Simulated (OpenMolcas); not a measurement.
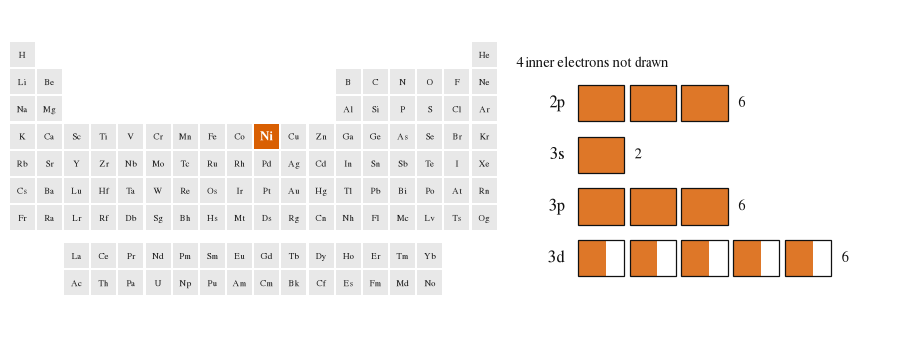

Left, the place of nickel in the periodic table; right, the outer shells of the leading configuration of the lowest level: a box for each of the 2l + 1 orbitals, shaded by the share of the shell that is filled, with the electron count at the right.

Multiconfigurational calculation: Ni⁴⁺ (part 1 of 2)

- system: Ni⁴⁺, among 6 point charges of −2.2 e at 1.81 Å, octahedron (Oh), whose field is part of the energies.
- method: state-averaged CASSCF, active space 6 electrons in the shell 3d, basis ANO-RCC-VTZP, DKH2 scalar Hamiltonian, spin-orbit coupling by RASSI with atomic mean-field integrals (OpenMolcas)

The input:
```
&GATEWAY
Coord
1

Ni 0.0 0.0 0.0
Basis=ANO-RCC-VTZP
Group=XYZ
NoMove
AngMom=0.0 0.0 0.0
AMFI
XField
3 Angstrom 0
1.810000 0.000000 0.000000 -2.200000
0.000000 1.810000 0.000000 -2.200000
0.000000 0.000000 1.810000 -2.200000
&SEWARD
&RASSCF
FileOrb=start.orb
Symmetry=1
Spin=5
nActEl=6 0 0
Inactive=3 6
Ras2=5 0
CIRoot=5 5 1
SDav=5
CIMx=300
Iter=120 100
PrWF=0.3
OrbListing=Nothing
MaxOrb=0
>>> COPY $Project.JobIph JOB001
&RASSCF
FileOrb=start.orb
Symmetry=1
Spin=3
nActEl=6 0 0
Inactive=3 6
Ras2=5 0
CIRoot=45 45 1
SDav=45
CIMx=300
Iter=120 100
PrWF=0.3
OrbListing=Nothing
MaxOrb=0
>>> COPY $Project.JobIph JOB002
&RASSCF
FileOrb=start.orb
Symmetry=1
Spin=1
nActEl=6 0 0
Inactive=3 6
Ras2=5 0
CIRoot=50 50 1
SDav=50
CIMx=300
Iter=120 100
PrWF=0.3
OrbListing=Nothing
MaxOrb=0
>>> COPY $Project.JobIph JOB003
&RASSI
NrOfJobIphs=3 5 45 50
1 2 3 4 5
1 2 3 4 5 6 7 8 9 10 11 12 13 14 15 16 17 18 19 20 21 22 23 24 25 26 27
28 29 30 31 32 33 34 35 36 37 38 39 40 41 42 43 44 45
1 2 3 4 5 6 7 8 9 10 11 12 13 14 15 16 17 18 19 20 21 22 23 24 25 26 27
28 29 30 31 32 33 34 35 36 37 38 39 40 41 42 43 44 45 46 47 48 49 50
IphNames
JOB001
JOB002
JOB003
EJob
SpinOrbit
DIPRint=1.0
SOCoupling=1000.0
Subsets=2
Property=9
'ANGMOM' 1 'ANGMOM' 2 'ANGMOM' 3 'MLTPL  1' 1 'MLTPL  1' 2 'MLTPL  1' 3
'AMFI' 1 'AMFI' 2 'AMFI' 3
SOProperty=3
'ANGMOM' 1 'ANGMOM' 2 'ANGMOM' 3
```

The file start.orb holds starting orbitals from an earlier step. A driver script formed the levels outside the program, from RASSI's spin-orbit matrix and the active-space energies, averaged over the components of each term or state.

Launched with:
```bash
OMP_NUM_THREADS=1 MOLCAS_MEM=1689 MOLCAS_PROJECT=a pymolcas a.inp > a.log  # once for each step of the input, in one work folder
```

Log (extracts):
```
--- SEWARD ---
Basis set label: NI.ANO-RCC...6S5P3D2F1G.

      Electronic valence basis set:
      ------------------
      Associated Effective Charge  28.000000 au
      Associated Actual Charge     28.000000 au
      Nuclear Model: Point charge

      Shell  nPrim  nBasis  Cartesian Spherical Contaminant
         s      21       6        X
         p      15       5        X
         d      10       3                 X
         f       6       2                 X
         g       4       1                 X
                  Relativistic Douglas-Kroll-Hess integrals:
                    - DKH order of Hamiltonian: 2
                    - DKH order of Properties : 0
                  Atomic mean-field integrals
--- RASSCF ---
Wave function specifications:
      -----------------------------

      Number of closed shell electrons          18
      Number of electrons in active shells       6
      Max number of holes in RAS1 space          0
      Max nr of electrons in RAS3 space          0
      Number of inactive orbitals                9
      Number of active orbitals                  5
      Number of secondary orbitals              45
      Spin quantum number                      2.0
      State symmetry                             1
Orbital specifications:
      -----------------------

      Symmetry species                           1   2
                                                ag  au
      Frozen orbitals                            0   0
      Inactive orbitals                          3   6
      Active orbitals                            5   0
      RAS1 orbitals                              0   0
      RAS2 orbitals                              5   0
      RAS3 orbitals                              0   0
      Secondary orbitals                        22  23
      Deleted orbitals                           0   0
      Number of basis functions                 30  29
      Number of CSFs                             5
      Number of root(s) required                 5
      Iter CI   SX   CI       RASSCF       Energy    max ROT     max BLB   max BLB  Level Ln srch  Step   QN
          iter iter root      energy       change     param      element    value   shift minimum  type update
 Nr of preliminary CI iterations:   1
      Total energies have been shifted. Add                -1000.00 au
        1   1    9    0  -529.56220006    0.00E+00   2.14E-01*   6  14 1  8.89E-01*  0.00   0.00    SX    NO
        2   1   10    0  -530.40567643   -8.43E-01* -4.74E-02    5  11 2  4.11E-01*  0.23   0.00    SX    NO
        3   1   10    0  -530.48695625   -8.13E-02* -3.04E-02    4  10 2 -1.29E-01*  0.02   0.00    SX    NO
        4   1   10    0  -530.49687548   -9.92E-03* -1.56E-02    5  11 2  8.45E-02*  0.13   0.00    SX    NO
        5   1    9    0  -530.50020416   -3.33E-03*  5.39E-03    5  11 2 -4.44E-02*  0.07   0.65    QN   YES
        6   1    6    0  -530.50155551   -1.35E-03*  5.02E-05    4  10 2 -5.48E-04*  0.09   1.01    QN   YES
        7   1    5    0  -530.50155575   -2.40E-07* -3.04E-06    6  14 1  9.40E-06   0.09   1.00    QN   YES
        8   1    3    0  -530.50155575   -1.57E-10  -2.57E-07    3  11 1 -1.60E-06   0.09   1.09    QN   YES
      Convergence after  8 iterations
        9   1    3    0  -530.50155575   -6.59E-12  -2.57E-07    5  11 2  2.06E-07   0.09   1.09    QN   YES
      Natural orbitals and occupation numbers for root  1
      sym 1:   2.000000   1.000000   1.000000   1.000000   1.000000
      Natural orbitals and occupation numbers for root  2
      sym 1:   1.000000   1.000000   1.000000   2.000000   1.000000
      Natural orbitals and occupation numbers for root  3
      sym 1:   1.000000   2.000000   1.000000   1.000000   1.000000
::    RASSCF root number  1 Total energy:  -1530.50715966
::    RASSCF root number  2 Total energy:  -1530.50715966
::    RASSCF root number  3 Total energy:  -1530.50715966
::    RASSCF root number  4 Total energy:  -1530.49314989
::    RASSCF root number  5 Total energy:  -1530.49314989
--- RASSCF ---
Wave function specifications:
      -----------------------------

      Number of closed shell electrons          18
      Number of electrons in active shells       6
      Max number of holes in RAS1 space          0
      Max nr of electrons in RAS3 space          0
      Number of inactive orbitals                9
      Number of active orbitals                  5
      Number of secondary orbitals              45
      Spin quantum number                      1.0
      State symmetry                             1
Orbital specifications:
      -----------------------

      Symmetry species                           1   2
                                                ag  au
      Frozen orbitals                            0   0
      Inactive orbitals                          3   6
      Active orbitals                            5   0
      RAS1 orbitals                              0   0
      RAS2 orbitals                              5   0
      RAS3 orbitals                              0   0
      Secondary orbitals                        22  23
      Deleted orbitals                           0   0
      Number of basis functions                 30  29
      Number of CSFs                            45
      Number of root(s) required                45
      Iter CI   SX   CI       RASSCF       Energy    max ROT     max BLB   max BLB  Level Ln srch  Step   QN
          iter iter root      energy       change     param      element    value   shift minimum  type update
 Nr of preliminary CI iterations:   1
      Total energies have been shifted. Add                -1000.00 au
        1   1    7    0  -530.29761261    0.00E+00   7.88E-03    6  14 1 -2.05E-02*  0.09   0.00    SX    NO
        2   1    8    0  -530.29816830   -5.56E-04* -1.99E-03    6  12 2 -1.46E-02*  0.07   0.00    SX    NO
        3   1    8    0  -530.29823694   -6.86E-05*  1.30E-03    6  12 2  6.04E-03*  0.08   0.00    SX    NO
        4   1    8    0  -530.29825728   -2.03E-05*  7.01E-04    6  12 2 -3.78E-03*  0.08   0.00    SX    NO
        5   1    8    0  -530.29826371   -6.43E-06*  2.57E-04    6  12 2  2.08E-03*  0.08   0.64    QN   YES
        6   1    4    0  -530.29826675   -3.04E-06* -1.15E-06    4  12 1 -4.44E-06   0.08   1.00    QN   YES
        7   1    3    0  -530.29826675   -4.41E-11  -1.23E-07    3  11 1  1.21E-06   0.08   1.18    QN   YES
      Convergence after  7 iterations
        8   1    3    0  -530.29826675   -1.59E-12  -1.23E-07    6  12 2 -7.66E-08   0.08   1.18    QN   YES
      Natural orbitals and occupation numbers for root  1
      sym 1:   1.699845   0.413797   0.987589   1.238099   1.660670
      Natural orbitals and occupation numbers for root  2
      sym 1:   1.699773   1.659932   0.986308   0.414993   1.238994
      Natural orbitals and occupation numbers for root  3
      sym 1:   1.203222   1.039655   0.365074   1.696502   1.695546
::    RASSCF root number  1 Total energy:  -1530.37901488
::    RASSCF root number  2 Total energy:  -1530.37901488
::    RASSCF root number  3 Total energy:  -1530.37901488
::    RASSCF root number  4 Total energy:  -1530.37420703
::    RASSCF root number  5 Total energy:  -1530.37420703
::    RASSCF root number  6 Total energy:  -1530.37420703
::    RASSCF root number  7 Total energy:  -1530.36789423
::    RASSCF root number  8 Total energy:  -1530.36789423
::    RASSCF root number  9 Total energy:  -1530.36789423
::    RASSCF root number 10 Total energy:  -1530.36450793
::    RASSCF root number 11 Total energy:  -1530.36450793
::    RASSCF root number 12 Total energy:  -1530.35532509
::    RASSCF root number 13 Total energy:  -1530.35532509
::    RASSCF root number 14 Total energy:  -1530.35532509
::    RASSCF root number 15 Total energy:  -1530.34932193
::    RASSCF root number 16 Total energy:  -1530.34932193
::    RASSCF root number 17 Total energy:  -1530.34932193
::    RASSCF root number 18 Total energy:  -1530.34498971
::    RASSCF root number 19 Total energy:  -1530.34498971
::    RASSCF root number 20 Total energy:  -1530.34498971
::    RASSCF root number 21 Total energy:  -1530.34440101
::    RASSCF root number 22 Total energy:  -1530.33928849
::    RASSCF root number 23 Total energy:  -1530.33928849
::    RASSCF root number 24 Total energy:  -1530.33928849
::    RASSCF root number 25 Total energy:  -1530.33280382
::    RASSCF root number 26 Total energy:  -1530.33280382
::    RASSCF root number 27 Total energy:  -1530.32641794
::    RASSCF root number 28 Total energy:  -1530.32629079
::    RASSCF root number 29 Total energy:  -1530.32629079
::    RASSCF root number 30 Total energy:  -1530.32629079
--- RASSCF ---
Wave function specifications:
      -----------------------------

      Number of closed shell electrons          18
      Number of electrons in active shells       6
      Max number of holes in RAS1 space          0
      Max nr of electrons in RAS3 space          0
      Number of inactive orbitals                9
      Number of active orbitals                  5
      Number of secondary orbitals              45
      Spin quantum number                      0.0
      State symmetry                             1
Orbital specifications:
      -----------------------

      Symmetry species                           1   2
                                                ag  au
      Frozen orbitals                            0   0
      Inactive orbitals                          3   6
      Active orbitals                            5   0
      RAS1 orbitals                              0   0
      RAS2 orbitals                              5   0
      RAS3 orbitals                              0   0
      Secondary orbitals                        22  23
      Deleted orbitals                           0   0
      Number of basis functions                 30  29
      Number of CSFs                            50
      Number of root(s) required                50
      Iter CI   SX   CI       RASSCF       Energy    max ROT     max BLB   max BLB  Level Ln srch  Step   QN
          iter iter root      energy       change     param      element    value   shift minimum  type update
 Nr of preliminary CI iterations:   1
      Total energies have been shifted. Add                -1000.00 au
        1   1    7    0  -530.19695068    0.00E+00   3.85E-03    8  15 1  9.86E-03*  0.08   0.00    SX    NO
        2   1    8    0  -530.19709049   -1.40E-04*  9.80E-04    6  12 2 -7.15E-03*  0.07   0.00    SX    NO
        3   1    8    0  -530.19710803   -1.75E-05* -6.45E-04    6  12 2  3.02E-03*  0.07   0.00    SX    NO
        4   1    7    0  -530.19711337   -5.34E-06*  3.55E-04    6  12 2 -1.90E-03*  0.07   0.00    SX    NO
        5   1    7    0  -530.19711510   -1.74E-06*  1.31E-04    6  12 2  1.07E-03*  0.07   0.64    QN   YES
        6   1    3    0  -530.19711596   -8.54E-07*  3.90E-07    3  11 1  2.50E-06   0.07   1.00    QN   YES
        7   1    2    0  -530.19711596   -5.00E-12   7.76E-08    6  12 2 -5.14E-07   0.07   2.50    QN   YES
      Convergence after  7 iterations
        8   1    2    0  -530.19711596   -1.59E-12   7.76E-08    6  15 2 -1.28E-07   0.07   2.50    QN   YES
      Natural orbitals and occupation numbers for root  1
      sym 1:   1.860105   1.860105   0.209842   0.209842   1.860105
      Natural orbitals and occupation numbers for root  2
      sym 1:   1.285694   1.909122   0.456113   0.739101   1.609970
      Natural orbitals and occupation numbers for root  3
      sym 1:   1.663704   1.235124   0.784504   0.410777   1.905891
::    RASSCF root number  1 Total energy:  -1530.32305411
::    RASSCF root number  2 Total energy:  -1530.31556007
::    RASSCF root number  3 Total energy:  -1530.31556007
::    RASSCF root number  4 Total energy:  -1530.31556007
::    RASSCF root number  5 Total energy:  -1530.30837664
::    RASSCF root number  6 Total energy:  -1530.30837664
::    RASSCF root number  7 Total energy:  -1530.30837664
::    RASSCF root number  8 Total energy:  -1530.29990971
::    RASSCF root number  9 Total energy:  -1530.29990971
::    RASSCF root number 10 Total energy:  -1530.29784958
::    RASSCF root number 11 Total energy:  -1530.29656227
::    RASSCF root number 12 Total energy:  -1530.29656227
::    RASSCF root number 13 Total energy:  -1530.29656227
::    RASSCF root number 14 Total energy:  -1530.29614746
::    RASSCF root number 15 Total energy:  -1530.29251407
::    RASSCF root number 16 Total energy:  -1530.29251407
::    RASSCF root number 17 Total energy:  -1530.29251407
::    RASSCF root number 18 Total energy:  -1530.28792158
::    RASSCF root number 19 Total energy:  -1530.28792158
::    RASSCF root number 20 Total energy:  -1530.28048519
::    RASSCF root number 21 Total energy:  -1530.28048519
::    RASSCF root number 22 Total energy:  -1530.28048519
::    RASSCF root number 23 Total energy:  -1530.25387055
::    RASSCF root number 24 Total energy:  -1530.24539348
::    RASSCF root number 25 Total energy:  -1530.24539348
::    RASSCF root number 26 Total energy:  -1530.24539348
::    RASSCF root number 27 Total energy:  -1530.23191976
::    RASSCF root number 28 Total energy:  -1530.23191976
::    RASSCF root number 29 Total energy:  -1530.20131321
::    RASSCF root number 30 Total energy:  -1530.19862067
```

(Continued in part 2.) Outcome of the run: converged.

The OpenMolcas run behind this took 34 s of wall time on one thread of Arm Neoverse V1. The host was shared with other jobs, which can slow a run.
